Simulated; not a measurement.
# Ti2FeS4: structure and electronic properties, part 2 of 4

Aim: for Ti2FeS4, find the equilibrium cell and compute bands, density of states and charges.

DFT PBE, scalar-relativistic, plane waves, PAW.

## 3. A loose first relaxation

The COD entry's cell or inner coordinates are ideal or old and differ from later refinements, so a difference from it is no clean test against experiment.

Contents of input.yaml:

```yaml
crystal:
  lattice:
    - [6.6697945058, -1.7185, 0.0]
    - [6.6697945058, 1.7185, 0.0]
    - [-2.6473131945, 0.0, 5.3319735418]
  atoms:
    - { symbol: Ti, position: [0.25, 0.25, 0.25], spin: -0.29 }
    - { symbol: Ti, position: [0.75, 0.75, 0.75], spin: -0.29 }
    - { symbol: Fe, position: [0.0, 0.0, 0.0], spin: 3.07 }
    - { symbol: S, position: [0.375, 0.375, 0.04167] }
    - { symbol: S, position: [0.625, 0.625, 0.95833] }
    - { symbol: S, position: [0.875, 0.875, 0.54167] }
    - { symbol: S, position: [0.125, 0.125, 0.45833] }
basis:
  ecutwfc: 420
kpoints:
  mp_grid: { grid: [6, 6, 4] }
hamiltonian:
  xc: pbe
scf:
  occupations: { method: gaussian, width: 0.1 }
output:
  forces: true
  stress: true
  eigenvalues: true
  populations: true
magnetization:
  spin_polarized: true
relax:
  adjacent_minimum: "off"
  f_tol: 0.05
  max_steps: 80
  cell: { stress_tol: 0.5 }
```

Command:

```sh
dft run input.yaml --threads 2 --pin off --max-ram 5120MiB --backend cpu --events-out ev --progress --plain --runs-dir out
```

The program printed:

```text
Warning: RAYON_NUM_THREADS=2 ignored (pool sized by the plan → 2); use --threads N
basis.fft_grid_basis auto: the FFT boxes are laid along the combinations [[1, -1, 0], [0, 1, 0], [0, 0, 1]] of the cell's own vectors, 3.437, 6.888 and 5.953 Å long. The dense box has 24×48×40 points. Along the cell's own vectors, as sized, it would have 48×48×40, 2.00 times as many. Of the 4 symmetry operations that the crystal satisfies within crystal.symmetry.tolerance (time reversal apart; of a slab, those that keep its plane) the dense box along the cell's own vectors carries 4, and the one as laid loses 2 of those. basis.fft_grid_basis: typed keeps the cell's own vectors: state it where this run's energies or levels are differenced outside the engine with another run's, or held beside a run that keeps those vectors.
Engine: dft, aarch64-unknown-linux-gnu
Pseudopotentials: kind: paw
Pseudopotential: Ti, paw, valence charge 12, recommended cutoff 420 eV (normal), Ti.paw
Pseudopotential: Fe, paw, valence charge 16, recommended cutoff 420 eV (normal), Fe.paw
Pseudopotential: S, paw, valence charge 6, recommended cutoff 420 eV (normal), S.paw
Functional definition: PBE
  parameter kappa = 0.804
  parameter beta = 0.06672455060314922
  exchange = pbe_x(kappa = kappa, mu = beta*pi^2/3)
  correlation = pbe_c(beta = beta)
Crystal: 7 atoms, lattice volume = 122.231 Å³
Basis set: ecut = 420 eV, 2359 PW (Γ), FFT grids on a1−a2, a2, a3, exchange–correlation on 48×96×80 points (8 copies of the dense FFT grid, shifted against one another)
Bands: 41, of which v1, the nominal top of the filled ones, is band 32 counted from 1 (31 counted from 0)
Symmetry: 4 space group operations
Space group: C2/m (ITA 12), of the structure as read, at distance tolerance 5.0e-5 Å
Magnetic group: BNS 12.58 (UNI 65), of the structure as read, at distance tolerance 5.0e-5 Å
k-points: 47 of 144
Non-local potential: Ti, projectors of the file, l = 0: 3, l = 1: 2, l = 2: 3, l = 3: 1
Non-local potential: Fe, projectors of the file, l = 0: 3, l = 1: 2, l = 2: 3, l = 3: 1
Non-local potential: S, projectors of the file, l = 0: 2, l = 1: 2, l = 2: 2
PAW form: soft (Blöchl's): semilocal exchange-correlation on the pseudo side does not see the compensation charge
PAW one-centre angular grid: Ti, 590 points (default); XC on 64 Gauss nodes
PAW one-centre angular grid: Fe, 590 points (default); XC on 64 Gauss nodes
PAW one-centre angular grid: S, 110 points (default); XC on 64 Gauss nodes
Initial density: superposition of atomic densities (chi_scale 0.1, normalization cell, long waves kept (reshape's long-wave potential 0.09 eV rms))
Starting moments: Σ|m| = 3.65 μB on 3 of 7 sites
Initial wavefunctions: pseudopotential atomic-orbital guess
Functional: x = pbe(κ = 0.804, μ = 0.2195149727645171), c = pbe(β = 0.06672455060314922)
SCF iter   1: F=—  HF=-13096.391368 eV  |F-HF|=—  |Δ(HF+E_count)|=         —  Δρ=4.32e-2 (↑3.05e-2 ↓4.32e-2)  dr2=1.82e1  dr2_m=3.26e-1  M=2.742 μB ∫|m|=4.027 μB  β_m=0.30  ethr=3.10e-3  ⟨swp⟩=6.4  Hψ=14833  notcnv=0
Mixer restart at iter 1: flushing history
preconditioner: auto → Kerker (q_TF=auto, 2.449 Å⁻¹)  [metal: Δε(μ)=0.011 eV  Ē_g=6.746 eV  σ=0.100 eV  W_gap=0.06  n_scr=38 (ndim 8)  ℏωp=21.2 eV  f_vac=0.003  D(μ)=7.22/eV (n_scr^D=80)]
spin=Collinear: Kerker preconditioning applied to the charge; magnetization (m = ρ↑ − ρ↓) channel mixes plain (no charge-response kernel on spin).
SCF iter   2: F=—  HF=-13096.581225 eV  |F-HF|=—  |Δ(HF+E_count)|=   1.90e-1  Δρ=2.49e-2 (↑2.34e-2 ↓2.49e-2)  dr2=8.71e0  dr2_m=2.35e-1  M=2.797 μB ∫|m|=4.112 μB  β_m=0.51  ethr=3.10e-3  ⟨swp⟩=3.2  Hψ=6590  notcnv=0  defer=189
SCF iter   3: F=—  HF=-13096.009210 eV  |F-HF|=—  |Δ(HF+E_count)|=   5.72e-1  Δρ=1.02e-2 (↑9.80e-3 ↓1.02e-2)  dr2=1.64e0  dr2_m=3.30e-3  M=2.735 μB ∫|m|=4.232 μB  β_m=0.52  ethr=3.10e-3  ⟨swp⟩=3.0  Hψ=7212  notcnv=0  defer=190
SCF iter   4: F=—  HF=-13095.659011 eV  |F-HF|=—  |Δ(HF+E_count)|=   3.50e-1  Δρ=1.26e-2 (↑5.56e-3 ↓1.26e-2)  dr2=4.40e-1  dr2_m=2.90e-2  M=2.600 μB ∫|m|=4.184 μB  β_m=0.63  ethr=2.57e-3  ⟨swp⟩=2.2  Hψ=5763  notcnv=0  defer=183
SCF iter   5: F=—  HF=-13095.817405 eV  |F-HF|=—  |Δ(HF+E_count)|=   1.58e-1  Δρ=7.86e-3 (↑3.87e-3 ↓7.86e-3)  dr2=1.59e-1  dr2_m=2.41e-2  M=2.483 μB ∫|m|=4.093 μB  β_m=0.81  ethr=6.87e-4  ⟨swp⟩=2.5  Hψ=5489  notcnv=0  defer=183
SCF iter   6: F=—  HF=-13095.842026 eV  |F-HF|=—  |Δ(HF+E_count)|=         —  Δρ=4.76e-3 (↑4.76e-3 ↓2.80e-3)  dr2=7.93e-2  dr2_m=1.79e-3  M=2.333 μB ∫|m|=3.910 μB  β_m=0.81  ethr=2.48e-4  ⟨swp⟩=2.9  Hψ=8006  notcnv=0  defer=195
Mixer restart at iter 6: flushing history
SCF iter   7: F=—  HF=-13095.861846 eV  |F-HF|=—  |Δ(HF+E_count)|=   1.98e-2  Δρ=3.09e-3 (↑3.09e-3 ↓2.31e-3)  dr2=2.66e-2  dr2_m=5.43e-4  M=2.348 μB ∫|m|=3.904 μB  β_m=0.68  ethr=1.24e-4  ⟨swp⟩=2.2  Hψ=7379  notcnv=0  defer=197
SCF iter   8: F=—  HF=-13095.856542 eV  |F-HF|=—  |Δ(HF+E_count)|=   5.30e-3  Δρ=1.77e-3 (↑1.42e-3 ↓1.77e-3)  dr2=1.47e-2  dr2_m=1.09e-4  M=2.354 μB ∫|m|=3.916 μB  β_m=0.63  ethr=4.16e-5  ⟨swp⟩=2.1  Hψ=7725  notcnv=0  defer=193
SCF iter   9: F=—  HF=-13095.856768 eV  |F-HF|=—  |Δ(HF+E_count)|=   2.26e-4  Δρ=4.41e-4 (↑4.09e-4 ↓4.41e-4)  dr2=2.73e-3  dr2_m=2.72e-5  M=2.355 μB ∫|m|=3.908 μB  β_m=0.70  ethr=2.30e-5  ⟨swp⟩=2.0  Hψ=5065  notcnv=0  defer=189
SCF iter  10: F=—  HF=-13095.856887 eV  |F-HF|=—  |Δ(HF+E_count)|=   1.20e-4  Δρ=5.46e-4 (↑2.32e-4 ↓5.46e-4)  dr2=1.28e-3  dr2_m=4.52e-5  M=2.357 μB ∫|m|=3.898 μB  β_m=0.85  ethr=4.27e-6  ⟨swp⟩=2.1  Hψ=4691  notcnv=0  defer=189
SCF iter  11: F=—  HF=-13095.857048 eV  |F-HF|=—  |Δ(HF+E_count)|=   1.61e-4  Δρ=2.51e-4 (↑1.96e-4 ↓2.51e-4)  dr2=4.18e-4  dr2_m=4.78e-6  M=2.358 μB ∫|m|=3.892 μB  β_m=0.86  ethr=1.99e-6  ⟨swp⟩=2.2  Hψ=5248  notcnv=0  defer=189
SCF iter  12: F=—  HF=-13095.857071 eV  |F-HF|=—  |Δ(HF+E_count)|=   2.25e-5  Δρ=1.65e-4 (↑4.01e-5 ↓1.65e-4)  dr2=5.29e-5  dr2_m=6.86e-6  M=2.361 μB ∫|m|=3.891 μB  β_m=0.93  ethr=6.53e-7  ⟨swp⟩=2.0  Hψ=5251  notcnv=0  defer=189
SCF iter  13: F=—  HF=-13095.857108 eV  |F-HF|=—  |Δ(HF+E_count)|=   3.70e-5  Δρ=5.01e-5 (↑1.27e-5 ↓5.01e-5)  dr2=6.42e-6  dr2_m=5.33e-7  M=2.362 μB ∫|m|=3.892 μB  β_m=0.96  ethr=8.27e-8  ⟨swp⟩=2.0  Hψ=5326  notcnv=0  defer=188
SCF iter  14: F=—  HF=-13095.857109 eV  |F-HF|=—  |Δ(HF+E_count)|=   1.79e-6  Δρ=1.53e-5 (↑3.75e-6 ↓1.53e-5)  dr2=1.03e-7  dr2_m=6.86e-8  M=2.362 μB ∫|m|=3.892 μB  β_m=0.98  ethr=1.00e-8  ⟨swp⟩=2.0  Hψ=5315  notcnv=0  defer=188
SCF iter  15: F=—  HF=-13095.857110 eV  |F-HF|=—  |Δ(HF+E_count)|=   3.20e-7  Δρ=1.17e-5 (↑3.30e-6 ↓1.17e-5)  dr2=1.14e-7  dr2_m=3.97e-8  M=2.362 μB ∫|m|=3.892 μB  β_m=0.99  ethr=1.62e-10  ⟨swp⟩=2.1  Hψ=6955  notcnv=0  defer=188
SCF iter  16: F=—  HF=-13095.857110 eV  |F-HF|=—  |Δ(HF+E_count)|=   1.38e-7  Δρ=8.99e-6 (↑2.56e-6 ↓8.99e-6)  dr2=6.50e-8  dr2_m=1.97e-8  M=2.362 μB ∫|m|=3.892 μB  β_m=1.00  ethr=1.62e-10  ⟨swp⟩=2.0  Hψ=6936  notcnv=0  defer=188
SCF iter  17: F=-13095.857110 eV  HF=-13095.857110 eV  |F-HF|=5.47e-8  |Δ(HF+E_count)|=   1.15e-7  Δρ=5.81e-6 (↑2.22e-6 ↓5.81e-6)  dr2=7.14e-8  dr2_m=6.64e-9  M=2.362 μB ∫|m|=3.892 μB  ethr=1.02e-10  ⟨swp⟩=9.3  Hψ=17087  notcnv=0
SCF 1 converged in 17 iterations: F = -13095.857110 eV  dr2 = 7.14e-8
relax step   1: F+E_penalty+E_count = -13095.85711000 eV  Δ(F+E_penalty+E_count) = +0.000e0 eV  max|allowed force component| = 6.572e-1 eV/Å  Δτ_max = 0.0000 Å  P = -4.730 GPa  Ω = 122.231 Å³  (17 SCF iters, dr2 threshold 1.00e-7 eV, accepted)
[... 22 lines left out ...]
relax step   2: F+E_penalty+E_count = -13096.02672163 eV  Δ(F+E_penalty+E_count) = -1.696e-1 eV  max|allowed force component| = 2.961e-1 eV/Å  Δτ_max = 0.0741 Å  P = -1.314 GPa  Ω = 116.754 Å³  energy of the carried Pulay correction = +6.411e-4 eV  (12 SCF iters, dr2 threshold 7.00e-7 eV, accepted)
[... 18 lines left out ...]
relax step   3: F+E_penalty+E_count = -13096.06487887 eV  Δ(F+E_penalty+E_count) = -3.816e-2 eV  max|allowed force component| = 1.114e-1 eV/Å  Δτ_max = 0.0496 Å  P = -0.095 GPa  Ω = 113.490 Å³  energy of the carried Pulay correction = +1.037e-3 eV  (11 SCF iters, dr2 threshold 7.00e-7 eV, accepted)
[... 15 lines left out ...]
relax step   4: F+E_penalty+E_count = -13096.06760594 eV  Δ(F+E_penalty+E_count) = -2.727e-3 eV  max|allowed force component| = 5.747e-2 eV/Å  Δτ_max = 0.0133 Å  P = -0.013 GPa  Ω = 113.416 Å³  energy of the carried Pulay correction = +1.046e-3 eV  (10 SCF iters, dr2 threshold 7.00e-7 eV, accepted)
[... 16 lines left out ...]
relax step   5: F+E_penalty+E_count = -13096.06814692 eV  Δ(F+E_penalty+E_count) = -5.410e-4 eV  max|allowed force component| = 8.897e-3 eV/Å  Δτ_max = 0.0064 Å  P = -0.011 GPa  Ω = 113.391 Å³  energy of the carried Pulay correction = +1.050e-3 eV  (10 SCF iters, dr2 threshold 2.06e-7 eV, accepted)
[... 16 lines left out ...]
relax step   6: F+E_penalty+E_count = -13096.06689221 eV  Δ(F+E_penalty+E_count) = +1.255e-3 eV  max|allowed force component| = 8.783e-3 eV/Å  Δτ_max = 0.0000 Å  P = -0.003 GPa  Ω = 113.391 Å³  stress off target by 9.97e-2 GPa  SCF on the basis re-selected at this cell (its energy is not comparable with the rows above)  (10 SCF iters)
basis re-selected at this cell: Δ(F+E_penalty+E_count) = +1.255e-3 eV, ΔP = +0.009 GPa vs the last step (what re-selecting the basis moved, of the pressure what is left beyond the Pulay correction that the steps carried, after the strain that the cell walked since its last selection, with what the two solves' SCF thresholds leave and, on support functions, any second-order correction that the steps lacked; it is no measure of the basis error at this ecutwfc). The dense FFT grid was sized anew with the basis: this SCF ran on 24×45×40 points, the steps before it on 24×48×40, so part of this shift can come from that change (see relax.cell in the input reference). This SCF's stress stands 9.97e-2 GPa from its target on what of the cell is left free (relax.cell.stress_tol is 5.00e-1 GPa) and its largest allowed force component is 8.78e-3 eV/Å (relax.f_tol is 5.00e-2 eV/Å): within both
SCF converged after 10 iterations
Magnetization: 2.1525 μB (33.0763 up, 30.9237 down)
Absolute magnetization: 3.0059 μB (∫|ρ↑−ρ↓|, with the PAW one-centre terms)
Spin contamination: 0.4037 ħ² per cell (⟨S²⟩ above its minimum at these occupations)
Per-site moments (μB) at R_I (Å): [(-0.11933058752599833, 0.9964574897651994), (-0.11933058752599854, 0.9964574897652), (2.2417201525348087, 0.9630347752418558), (0.04082952989164542, 0.9941546426278188), (0.04082952989164493, 0.9941546426278192), (0.020381482826257204, 0.9630347752418558), (0.02038148282625711, 0.963034775241856)]
Free energy (F): -13096.066892 eV
Harris-Foulkes:  -13096.066892 eV  (|F-HF|=7.57e-10)
Internal energy: -13096.050661 eV  (E = F + TS)
E sigma→0 (E₀):  -13096.058776 eV
Entropy (-TS):   -0.016232 eV (-2.319 meV/atom)
Fermi energy:    11.078364 eV
--- Per-component energies (eV) ---
  E_band       = -635.894934
  E_kinetic    = 1327.143054
  E_local      = -5700.618762  (includes V_loc(G=0)·N_el)
  E_nonlocal   = 350.667439
  E_hartree    = 2399.214105
  E_xc         = -704.195858
  E_vxc        = -749.655175  (∫ρ·V_xc dr)
  E_paw        = -5863.969551  (= ΣΔE_a)
  E_vpaw       = -661.860582  (= ΣTr[D̂ρ^β])
  E_aug_tail   = 0.001132  (compensation charges beyond the density's cutoff)
  E_ewald      = -4904.292219
  E_smearing   = -0.016232  (= −TS)
  E_closure    = 0.000000  (closes the sum)
  Σ components = -13096.066892   (vs F -13096.066892, Δ=0.00e0)
--- Forces (eV/Å), atoms counted from 1 ---
  atom   1  Ti     0.00878257     0.00000000    -0.00680182
  atom   2  Ti    -0.00878257    -0.00000000     0.00680182
  atom   3  Fe     0.00000000    -0.00000000     0.00000000
  atom   4  S     -0.00205780    -0.00000000     0.00504345
  atom   5  S      0.00205780     0.00000000    -0.00504345
  atom   6  S      0.00239042    -0.00000000     0.00252212
  atom   7  S     -0.00239042     0.00000000    -0.00252212
  max |Σ_I F_I| component: 1.24e-29 eV/Å
--- Stress (GPa, compression-positive) ---
       -0.046458       0.000000       0.052192
        0.000000      -0.042520      -0.000000
        0.052193      -0.000000       0.081009
  P = ⅓ Tr σ = -0.0027 GPa (-0.027 kbar)
--- Band table (eV; the first three rows and the last of 94) ---
  k-point 0 ↑: bands = ["-77.1712", "-46.4061", "-46.3921", "-43.4095", "-43.2300", "-43.1038", "-22.8055", "-22.6784", "-22.6658", "-22.6456", "-22.6076", "-22.5818", "-3.9466", "-2.3330", "-2.0614", "-1.8673", "3.8692", "4.6752", "5.1356", "6.5033", "6.7325", "7.0171", "7.5171", "8.0142", "8.1813", "8.4218", "9.0877", "9.3401", "9.7555", "10.0093", "10.1466", "10.4100", "10.4813", "10.6060", "11.6597", "11.7790", "12.0602", "12.6167", "13.0178", "13.6656", "14.1421"]
[... 3 lines left out ...]
--- Relaxed structure (5 steps of the walk, 5 accepted, 1 SCFs on fresh bases) ---
  F+E_penalty+E_count = -13096.06689221 eV   max|allowed force component| = 8.783e-3 eV/Å   (the final SCF, on the basis selected at the relaxed cell)
  cell:  # Å, volume = 113.3907 Å³
    - [6.4533306362292215, -1.6817528832687854, -0.11143191185149608]
    - [6.4533306362292215, 1.6817528832687854, -0.11143191185149605]
    - [-2.6504773620974826, 1.381761838246099e-17, 5.269744520801601]
  atoms:
    - { symbol: Ti, position: [0.25541014036381016, 0.25541014036381016, 0.26583558025177617] }
    - { symbol: Ti, position: [0.74458985963619, 0.74458985963619, 0.734164419748224] }
    - { symbol: Fe, position: [4.150683501857517e-20, 4.150683501857546e-20, 2.0914945820177352e-19] }
    - { symbol: S, position: [0.37654965791070766, 0.37654965791070766, 0.04305965866572751] }
    - { symbol: S, position: [0.6234503420892924, 0.6234503420892924, 0.9569403413342724] }
    - { symbol: S, position: [0.8817637308551308, 0.8817637308551308, 0.557038212352018] }
    - { symbol: S, position: [0.11823626914486908, 0.1182362691448691, 0.44296178764798205] }
--- Löwdin populations: 7 sites ---
  site symbol       q [e]    m [muB]
     0     Ti     11.3776    -0.1719
     1     Ti     11.3776    -0.1719
     2     Fe     15.3971     2.2930
     3      S      6.3592     0.0723
     4      S      6.3592     0.0723
     5      S      6.3079     0.0414
     6      S      6.3079     0.0414
  spilling = 0.008025 (of n_electrons = 64.000000)
```

Wall time 2.5 min (2 threads of Arm Neoverse V1, shared host); peak memory 0.67 GiB.

Step by step:

```
step  energy from step 1 (eV/cell)  largest force component (eV/Å)  pressure (GPa)  volume (Å³)
   1                        0.0000                          0.6572           -4.73       122.23
   2                       -0.1696                          0.2961           -1.31       116.75
   3                       -0.2078                          0.1114           -0.09       113.49
   4                       -0.2105                          0.0575           -0.01       113.42
   5                       -0.2110                          0.0089           -0.01       113.39
   6                       -0.2098                          0.0088            0.00       113.39
```

Step 1 is the start. Step 6 repeats the geometry before it on a plane-wave basis chosen anew for that cell, so its energy need not be comparable with the rows above.

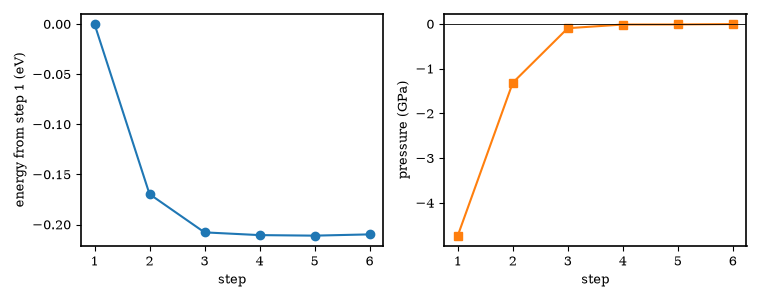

Energy and pressure along the relaxation.

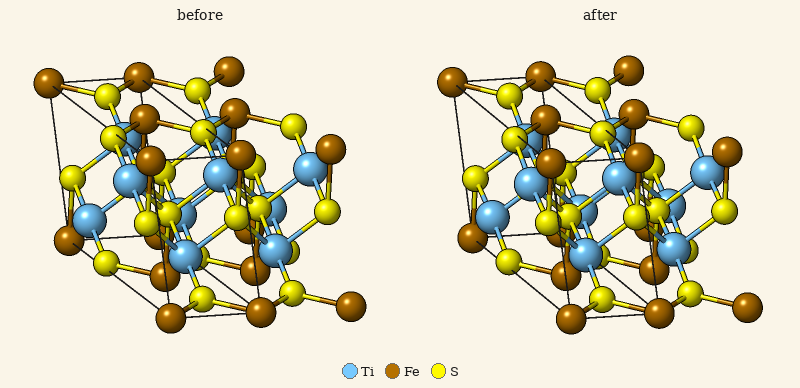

Before and after, at one scale.

Lengths and angles in the start's conventional setting:

|  | before | after | change |
| --- | --- | --- | --- |
| a (Å) | 13.340 | 12.909 | -3.2 % |
| b (Å) | 3.437 | 3.364 | -2.1 % |
| c (Å) | 5.953 | 5.899 | -0.9 % |
| β (°) | 116.40 | 117.69 | +1.1 % |
| volume (Å³/atom) | 17.46 | 16.20 | -7.2 % |
| shortest distance (Å) | 2.481 | 2.335 | -5.9 % |
| space group (0.01 Å) | C2/m | C2/m | same |

Forces and stress were held to the start's 4 operations: a distortion of lower symmetry was not tested.

By site:

```csv
atom,moment in the atom's sphere (μB),Löwdin electrons
Ti1,-0.12,11.38
Ti2,-0.12,11.38
Fe3,2.24,15.40
S4,0.04,6.36
S5,0.04,6.36
S6,0.02,6.31
S7,0.02,6.31
```

The Löwdin counts miss 0.51 of the 64 electrons, which the atomic orbitals do not span, so they are no charges.

[end of part 2 of 4]
